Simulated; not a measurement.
# Si on the O site in CaO: how the atoms around it move

Si on the O site in CaO, a crystal with space group Fm3̄m: neutral, in a supercell of 54 atoms whose total spin moment was set to 2 μB. The atoms were relaxed with r²SCAN.

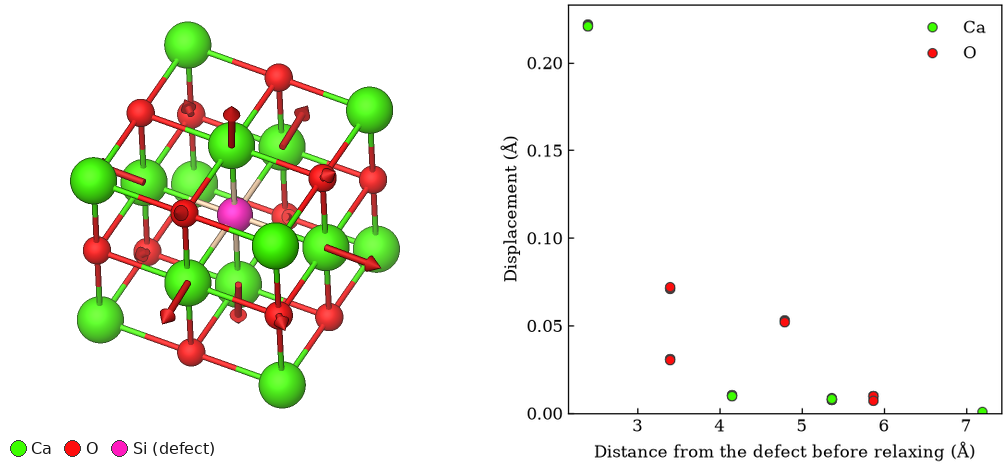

Left: the surroundings of the defect before relaxing, with arrows 7 times as long as the displacements. Right: how far each other atom moves.

The nearest neighbours of the Si atom are six Ca. Their distance from it grows from 2.40 to 2.62 Å on average. The largest displacement of another atom is 0.22 Å; beyond 5.1 Å, half the shortest distance between a defect and its periodic image, no atom moves by more than 0.01 Å.

The run (relaxation of atoms, r2SCAN, spin-polarised, Ca27SiO26, 54 atoms, k-mesh 1×1×1, cutoff 500 eV) took 6.3 min on 4 threads of Arm Neoverse V2, shared host.
